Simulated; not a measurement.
```
K Cu H
1.0
     3.88285    0.00000    0.00000
     0.00000    3.88285    0.00000
     0.00000    0.00000   13.17408
K Cu H
4 2 8
Direct
  0.00000 0.00000 0.36189
  0.50000 0.50000 0.86189
  0.50000 0.50000 0.13811
  0.00000 0.00000 0.63811
  0.00000 0.00000 0.00000
  0.50000 0.50000 0.50000
  0.00000 0.00000 0.12627
  0.50000 0.50000 0.62627
  0.50000 0.00000 0.00000
  0.00000 0.50000 0.50000
  0.50000 0.50000 0.37373
  0.00000 0.00000 0.87373
  0.00000 0.50000 0.00000
  0.50000 0.00000 0.50000
```

Space group I4/mmm. The cell comes from a database of computed structures, not from a measurement.

The calculation used an electronic-structure code, DFT PBEsol, scalar-relativistic, plane waves, PAW.

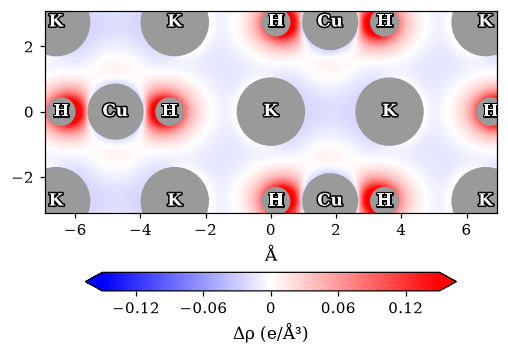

K$_{2}$CuH$_{4}$. Density of the crystal less the sum of free-atom densities: a map on the (11̄0) plane of the conventional cell, with grey discs over the atomic cores. Cores are masked to 1.0 Å (K), 0.9 Å (Cu) and 0.4 Å (H).

In a PAW calculation such maps are meaningful between the atoms, not at the nuclei.

Describe the bonding charge.

Answer. Cu–H (1.66 Å): Δρ is −0.018 e/Å³ at the midpoint (inside or at the edge of a masked core, so read it with care).
- H–K (2.66 Å): Δρ is −0.011 e/Å³ at the midpoint, so little or no bond charge builds up halfway.
- Cu–K (3.29 Å): Δρ is about zero at the midpoint.
- Over the whole cell, outside the masked cores, the largest gain lies at the edge of the masked core of H, and the largest loss lies at the edge of the masked core of K.
- In all about 0.15 e an atom is rearranged against the free atoms.
- Bader charges: K +0.73, Cu +0.25 and H −0.48 to −0.38 e.

The run behind this (7 atoms in its input) needed 68 s of wall time on 2 threads of Intel Xeon at 2.5 GHz (Skylake/Cascade Lake), with a peak memory of 0.54 GiB. The command was `dft run input.yaml --threads 2 --pin off --max-ram 4096MiB --backend cpu --events-out ev --progress --plain --runs-dir out`. The host was shared, so the time is rough. The program was a development build.
